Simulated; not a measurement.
# MnO2 (model structure): convergence and level of theory in optics

Settings are changed, step by step, from a base run on MnO2 (model structure). The structure is a model built here, which may or may not match a known phase.

Calculated with an electronic-structure code; DFT, PBE+U, plane-wave PAW, default files, scalar-relativistic, independent-particle optical response without local fields.

## (1) Set-up

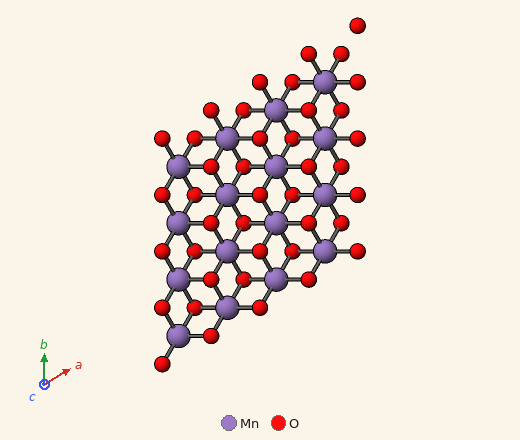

The starting structure, seen from above (manganese light purple, oxygen red). 4×4×1 cells are drawn. Bonds to atoms that aren't drawn are left out. Some periodic images of atoms are drawn too.

The cell holds 3 atoms: 1 Mn and 2 O. Cell: a = 2.686 Å, b = 2.686 Å, c = 27.977 Å, α = 90.0°, β = 90.0°, γ = 60.0°. All S replaced by O in a single layer of MnS2. Vacuum lies along c. The height across the vacuum is the one that the program set for its solve, not the one typed.

Structure file:

```cif
data_structure
_symmetry_space_group_name_H-M 'P 1'
_symmetry_Int_Tables_number 1
_cell_length_a 2.6859
_cell_length_b 2.6859
_cell_length_c 27.9766
_cell_angle_alpha 90.000
_cell_angle_beta 90.000
_cell_angle_gamma 60.000
_cell_volume 174.78
loop_
_atom_site_label
_atom_site_type_symbol
_atom_site_fract_x
_atom_site_fract_y
_atom_site_fract_z
_atom_site_occupancy
Mn1 Mn 0.33333 0.33333 0.33267 1
O2 O 0.00000 0.00000 0.37000 1
O3 O 0.66667 0.66667 0.29535 1
```

## (2) Relaxation

The structure was built or cut out here, so it is relaxed before any spectrum is computed.

This step: DFT, PBE+U, plane-wave PAW, default files, scalar-relativistic, relaxation.

Input file input.yaml:

```yaml
crystal:
  lattice:
    - [2.68587308, 0.0, 0.0]
    - [1.34293654, 2.32603431, 0.0]
    - [0.0, 0.0, 18.61412791]
  atoms:
    - { symbol: Mn, position: [0.33333333, 0.33333333, 0.5], spin: 4.0 }
    - { symbol: O, position: [0.0, 0.0, 0.55609466] }
    - { symbol: O, position: [0.66666667, 0.66666667, 0.44390534] }
  periodic: [true, true, false]
magnetization:
  spin_polarized: true
kpoints:
  mp_grid: { grid: [11, 11, 1] }
scf:
  occupations: { method: fermi_dirac, width: 0.05 }
hamiltonian:
  xc: pbe
  pseudopotentials: { kind: paw }
  hubbard: [{ species: Mn, l: d, u_eff: 3.9 }]
output:
  forces: true
  stress: true
relax:
  f_tol: 0.02
  max_steps: 50
  cell: {}
```

Started as:

```bash
> dft run input.yaml --threads 4 --pin off --max-ram 8192MiB --backend cpu --events-out ev --progress --plain --runs-dir out
```

Numbers of over 12 decimals in the logs are rounded to 6 here.

The log of the run:

```text
[...]
F+E_penalty+E_count = -5031.21257701 eV   max|allowed force component| = 1.896e-3 eV/Å   (the final SCF, on the basis selected at the relaxed cell)
  cell:  # Å, volume = 206.4585 Å³
    - [2.919130, 0.0, 0.0]
    - [1.459565, 2.528041, 0.0]
    - [0.0, 0.0, 27.976613]
  atoms:
    - { symbol: Mn, position: [0.333333, 0.333333, 0.332673] }
    - { symbol: O, position: [0, 0, 0.366709] }
    - { symbol: O, position: [0.666667, 0.666667, 0.298637] }
[key lines of the parts left out:]
SCF converged after 10 iterations
Magnetization: 3.0000 μB (15.0000 up, 12.0000 down)
Free energy (F): -5031.212577 eV
Fermi energy:    -7.346046 eV
P = ½ c Tr σ = 0.0292 N/m
```

Run time: 14 s. Hardware: 4 threads of Intel Xeon 6975P-C (Granite Rapids), shared host; peak memory 0.65 GiB.

With the open boundary the program solves in a cell lengthened to 28.0 Å along the normal; volumes below are of that cell.

Relaxation path:

```
step  energy less that of the first step (eV)  largest force component (eV/Å)  volume (Å³)
   1                                   0.0000                          0.1392       174.78
   2                                  -0.4241                          0.2910       191.23
   3                                  -0.4971                          0.0795       200.93
   4                                  -0.4978                          0.0092       202.47
   5                                  -0.4977                          0.0002       202.57
  6*                                  -0.5611                          0.0051       202.57
   7                                  -0.5651                          0.0025       205.70
   8                                  -0.5647                          0.0017       206.46
  9*                                  -0.5680                          0.0019       206.46
  9*                                  -0.5680                          0.0019       206.46
```

Relaxation steps marked * repeat the geometry before them on a plane-wave basis chosen anew for their cell, so energy and pressure can jump there.

The run keeps the 12 symmetry operations that it works with, so distortions that break them were not tested.

```
cell as run  before  after  change
      a (Å)   2.686  2.919  +8.7 %
      b (Å)   2.686  2.919  +8.7 %
```

The atoms that moved most (Å, along periodic axes as changes of fractional coordinates times the final cell, across vacuum about the mean position):

```
atom     dx     dy      dz  length
  O3  0.000  0.000   0.092   0.092
  O2  0.000  0.000  -0.092   0.092
```

The relaxed structure:

```
Mn O
1.0
     2.91913    0.00000    0.00000
     1.45957    2.52804    0.00000
     0.00000    0.00000   27.97661
Mn O
1 2
Direct
  0.33333 0.33333 0.33267
  0.00000 0.00000 0.36671
  0.66667 0.66667 0.29864
```

The relaxation ends with a largest force component of 0.0019 eV/Å.

## (3) Spectrum

With the density converged, the vertical transitions are summed over the zone.

This step: DFT, PBE+U, plane-wave PAW, default files, scalar-relativistic, independent-particle optical response without local fields.

Input file input.yaml:

```yaml
crystal:
  lattice:
    - [2.919130445, 0.0, 0.0]
    - [1.4595652225, 2.5280411223, 0.0]
    - [0.0, 0.0, 16.9]
  atoms:
    - { symbol: Mn, position: [0.3333333333, 0.3333333333, 0.5], spin: 4.0 }
    - { symbol: O, position: [0.0, 0.0, 0.5563435715] }
    - { symbol: O, position: [0.6666666667, 0.6666666667, 0.4436564285] }
magnetization:
  spin_polarized: true
kpoints:
  mp_grid: { grid: [10, 10, 1] }
scf:
  occupations: { method: gaussian, width: 0.02 }
hamiltonian:
  xc: pbe
  pseudopotentials: { kind: paw }
  hubbard: [{ species: Mn, l: d, u_eff: 3.9 }]
output:
  optics:
    e_range: [0, 20]
    de: 0.05
    sigma: 0.1
    nscf_kmesh: { grid: [18, 18, 1] }
    bands: { spectra_wanted_up_to: 20 }
```

The log of the run:

```text
[...]
Crystal: 3 atoms, lattice volume = 124.717 Å³
Basis set: ecut = 420 eV, 2421 PW (Γ)
Bands: 20, of which v1, the nominal top of the filled ones, is band 14 counted from 1 (13 counted from 0)
[...]
k-points: 14 of 100
[...]
SCF 1 converged in 18 iterations: F = -5031.212576 eV  dr2 = 9.79e-13
[...]
SCF converged after 18 iterations
Magnetization: 3.0000 μB (15.0000 up, 12.0000 down)
[...]
Free energy (F): -5031.212576 eV
[...]
Fermi energy:    -3.293633 eV
[...]
(head of the table of spectra)
# eps_inf(xx yy zz) = 3.388961 3.388961 2.161245
# eps_inf_bands = all
# eps_inf_summed_bands(xx yy zz) = 3.349292 3.349292 2.119269
# eps_inf_completed(xx yy zz) = 3.388961 3.388961 2.161245
# k_sum = mesh_cells
# eps2_relative_error = 0.0008
# eps_inf_relative_error = 0.0041
# f_sum_n_eff(xx yy zz) = 12.329434 12.329434 11.965000 of n_electrons = 27.000000
# f_sum_n_eff_momentum_only(xx yy zz) = 9.501992 9.501992 9.377614
# n_bands = 48
# n_bands_set_by = photon_energy
# valid_up_to_ev = 27.103173
# evaluated_top_ev = 113.600000
# all_electron_strengths = true
# band_completion = completed
# lanczos_steps = 7
# wanted_up_to_ev = 20.000000
# change_inside_cells = 0.0011 (estimated)
```

Wall time 12 s (4 threads); peak memory 1 GiB.

This step gave:

```
magnetization                                         : 3 μB
absolute magnetization                                : 3.626 μB
site moments                                          : 2.862, -0.1394, -0.1394 μB
static polarisability along x                         : 3.213 Å
onset (0.5 % absorbance, or the direct gap if higher) : 2.072 eV
strongest absorbance peak                             : 4.852 eV
peak absorbance                                       : 11.80 %
least direct gap on the mesh                          : 2.072 eV
bands summed                                          : 48
spectra valid up to                                   : 27.10 eV
program's estimate of the k-sum error in Im epsilon   : 0.08 %
electrons in the f-sum                                : 12.33
```

The absorbance of the free sheet, E ∥ x or y has structure finer than the step of the table below, so its rows give means over 1 eV, whole bins alone (the curve runs from 0 to 20 eV). Peaks (eV: height): 2.8: 10.8, 3.5: 10.7, 4.8: 11.8, 5.2: 9.88, 5.9: 10.2, 7.0: 7.59, 16.5: 11.3.

Table of absorbance of the free sheet, E ∥ x or y by photon energy; means over each step:

```
photon energy (eV)  absorbance of the free sheet, E ∥ x or y (%)
                 1                                             0
                 2                                          2.16
                 3                                          8.60
                 4                                          6.82
                 5                                          8.51
                 6                                          8.08
                 7                                          5.74
                 8                                          4.42
                 9                                          2.07
                10                                         0.897
                11                                          1.52
                12                                          1.53
                13                                          2.08
                14                                          2.66
                15                                          3.91
                16                                          6.78
                17                                          7.91
                18                                          7.38
                19                                          6.63
```

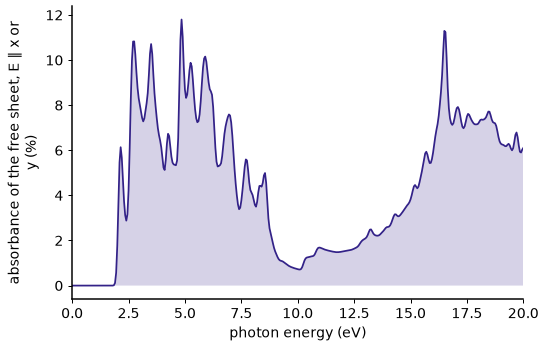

Absorbance of the free sheet, E ∥ x or y, plotted against photon energy.

## (4) Settings drawn wide

A run with unusual but legal settings.

input.yaml, as its differences from that of step 3:

```diff
@@ -15,5 +15,6 @@
   occupations: { method: gaussian, width: 0.02 }
+  convergence: { dr2_threshold: 1.0e-08 }
 hamiltonian:
   xc: pbe
-  pseudopotentials: { kind: paw }
+  pseudopotentials: { kind: paw, source: jth }
   hubbard: [{ species: Mn, l: d, u_eff: 3.9 }]
```

The log of the run:

```text
[...]
Warning: scf.convergence.dr2_threshold = 1e-8 eV is looser than 1e-11 eV, the default for `output.optics` on PAW and all-electron files: empty levels that such a close leaves unsettled move lines of the spectra; leave scf.convergence.dr2_threshold unset, or set it to the tightest value that every SCF of the run reaches
[...]
Crystal: 3 atoms, lattice volume = 124.717 Å³
Basis set: ecut = 1380 eV, 14569 PW (Γ)
Bands: 20, of which v1, the nominal top of the filled ones, is band 14 counted from 1 (13 counted from 0)
[...]
k-points: 14 of 100
[...]
SCF 1 converged in 15 iterations: F = -5030.716109 eV  dr2 = 1.02e-10
[...]
SCF converged after 15 iterations
[...]
Magnetization: 3.0000 μB (15.0000 up, 12.0000 down)
[...]
Free energy (F): -5030.716109 eV
[...]
Fermi energy:    -3.192275 eV
[...]
(head of the table of spectra)
# eps_inf(xx yy zz) = 3.420815 3.420815 2.174220
# eps_inf_bands = all
# eps_inf_summed_bands(xx yy zz) = 3.381965 3.381965 2.133108
# eps_inf_completed(xx yy zz) = 3.420815 3.420815 2.174220
# k_sum = mesh_cells
# eps2_relative_error = 0.0009
# eps_inf_relative_error = 0.0040
# f_sum_n_eff(xx yy zz) = 12.626252 12.626252 12.283327 of n_electrons = 27.000000
# f_sum_n_eff_momentum_only(xx yy zz) = 10.576045 10.576045 10.458913
# n_bands = 48
# n_bands_set_by = photon_energy
# valid_up_to_ev = 27.159157
# evaluated_top_ev = 113.650000
# all_electron_strengths = true
# band_completion = completed
# lanczos_steps = 13
# wanted_up_to_ev = 20.000000
# change_inside_cells = 0.0012 (estimated)
```

Elapsed: 61 s, on 4 threads; peak memory 3.2 GiB; 3.8 min of CPU time.

This step gave:

- absolute magnetization: 3.633 μB
- site moments: 2.859, -0.1414, -0.1414 μB
- static polarisability along x: 3.256 Å
- onset (0.5 % absorbance, or the direct gap if higher): 2.050 eV
- least direct gap on the mesh: 2.050 eV
- spectra valid up to: 27.16 eV
- program's estimate of the k-sum error in Im epsilon: 0.09 %
- electrons in the f-sum: 12.63

The absorbance of the free sheet has structure finer than the step of the table below, so its rows give means over 1 eV, whole bins alone (the curve runs from 0 to 20 eV). Peaks (eV: height): base run 2.8: 10.8, 3.5: 10.7, 4.8: 11.8, 5.2: 9.88, 5.9: 10.2, 7.0: 7.59, 16.5: 11.3; settings drawn wide 2.7: 10.9, 3.5: 10.7, 4.8: 11.8, 5.2: 9.92, 5.9: 10.2, 7.0: 7.69, 16.5: 11.4.

The runs together. Absorbance of the free sheet against photon energy; means over each step:

```
photon energy (eV)  base run (%)  settings drawn wide (%)
                 1             0                        0
                 2          2.16                     2.26
                 3          8.60                     8.72
                 4          6.82                     6.72
                 5          8.51                     8.53
                 6          8.08                     8.09
                 7          5.74                     5.79
                 8          4.42                     4.43
                 9          2.07                     2.08
                10         0.897                    0.915
                11          1.52                     1.53
                12          1.53                     1.55
                13          2.08                     2.09
                14          2.66                     2.70
                15          3.91                     3.95
                16          6.78                     6.88
                17          7.91                     7.92
                18          7.38                     7.38
                19          6.63                     6.69
```

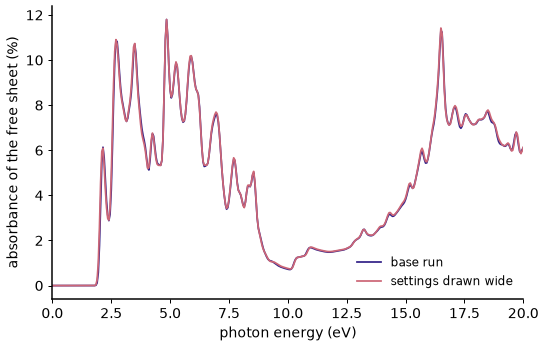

Absorbance of the free sheet, plotted against photon energy.

The static polarisability goes from 3.21 to 3.26 Å, the least direct gap goes from 2.07 to 2.05 eV, the onset goes from 2.07 to 2.05 eV and the strongest peak stays at 4.85 eV, at 5.0 times the base run's time.

## (5) Sum at the mesh points, 18×18×1

How good is the plain sum over mesh points?

input.yaml, the sections that differ from step 4:

```yaml
scf:
  occupations: { method: gaussian, width: 0.02 }
hamiltonian:
  xc: pbe
  pseudopotentials: { kind: paw }
  hubbard: [{ species: Mn, l: d, u_eff: 3.9 }]
output:
  optics:
    e_range: [0, 20]
    de: 0.05
    sigma: 0.1
    nscf_kmesh: { grid: [18, 18, 1] }
    kdotp_interpolation: "off"
    bands: { spectra_wanted_up_to: 20 }
# crystal, magnetization, kpoints: as in step 4
```

The log of the run:

```text
[...]
Crystal: 3 atoms, lattice volume = 124.717 Å³
Basis set: ecut = 420 eV, 2421 PW (Γ)
Bands: 20, of which v1, the nominal top of the filled ones, is band 14 counted from 1 (13 counted from 0)
[...]
k-points: 14 of 100
[...]
SCF 1 converged in 18 iterations: F = -5031.212576 eV  dr2 = 9.79e-13
[...]
SCF converged after 18 iterations
Magnetization: 3.0000 μB (15.0000 up, 12.0000 down)
[...]
Free energy (F): -5031.212576 eV
[...]
Fermi energy:    -3.293633 eV
[...]
(head of the table of spectra)
# eps_inf(xx yy zz) = 3.388574 3.388574 2.161039
# eps_inf_bands = all
# eps_inf_summed_bands(xx yy zz) = 3.348906 3.348906 2.119062
# eps_inf_completed(xx yy zz) = 3.388574 3.388574 2.161039
# k_sum = mesh_points (output.optics.kdotp_interpolation: off)
# eps_inf_relative_error = 0.0079
# f_sum_n_eff(xx yy zz) = 12.328486 12.328486 11.963038 of n_electrons = 27.000000
# f_sum_n_eff_momentum_only(xx yy zz) = 9.501549 9.501549 9.380383
# n_bands = 48
# n_bands_set_by = photon_energy
# valid_up_to_ev = 27.103173
# evaluated_top_ev = 113.450000
# all_electron_strengths = true
# band_completion = completed
# lanczos_steps = 7
# wanted_up_to_ev = 20.000000
```

The job ended after 6.7 s (4 threads; peak memory 0.78 GiB; 24 s of CPU time).

Read-outs, printed or worked out from the files:

* absolute magnetization: 3.626 μB
* site moments: 2.862, -0.1394, -0.1394 μB
* static polarisability along x: 3.212 Å
* least direct gap on the mesh: 2.072 eV
* spectra valid up to: 27.10 eV
* electrons in the f-sum: 12.33

The sum runs over mesh points 0.14 Å⁻¹ apart with no interpolation, so peaks are partly noise of the mesh and static values carry its error.

The absorbance of the free sheet has structure finer than the step of the table below, so its rows give means over 1 eV, whole bins alone (the curve runs from 0 to 20 eV). Peaks (eV: height): base run 2.8: 10.8, 3.5: 10.7, 4.8: 11.8, 5.2: 9.88, 5.9: 10.2, 7.0: 7.59, 16.5: 11.3; sum at the mesh points, 18×18×1 2.8: 10.3, 3.5: 10.7, 4.8: 11.8, 5.3: 10.3, 5.9: 10.3, 7.0: 8.04, 16.6: 10.7.

The runs together. The absorbance of the free sheet by photon energy; means over each step:

```
photon energy (eV)  base run (%)  sum at the mesh points, 18×18×1 (%)
                 1             0                                    0
                 2          2.16                                 2.15
                 3          8.60                                 8.62
                 4          6.82                                 6.83
                 5          8.51                                 8.49
                 6          8.08                                 8.07
                 7          5.74                                 5.75
                 8          4.42                                 4.40
                 9          2.07                                 2.07
                10         0.897                                0.890
                11          1.52                                 1.55
                12          1.53                                 1.50
                13          2.08                                 2.17
                14          2.66                                 2.63
                15          3.91                                 3.85
                16          6.78                                 6.76
                17          7.91                                 7.91
                18          7.38                                 7.40
                19          6.63                                 6.64
```

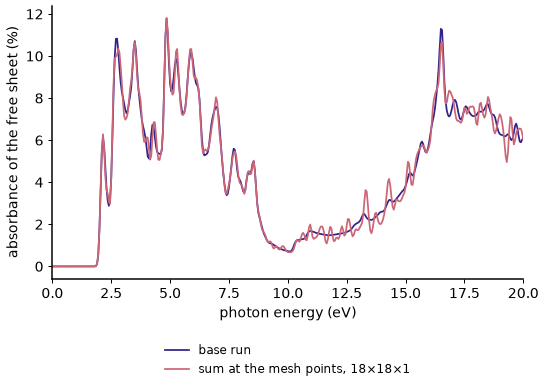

Absorbance of the free sheet, plotted against photon energy.

The static polarisability stays at 3.21 Å and the least direct gap stays at 2.07 eV, in 55 % of the base run's time.

(Continued in part 2 of 2.)

[Logs are printed without paths, hosts, clocks, repeated set-up lines and the standing remarks that a program may print on its own settings, such as how far it seeks lower states.]

[Hosts, paths, dates, database ids (printed as entryN), source tags and the programs' standing remarks are cut or masked in the printed files.]
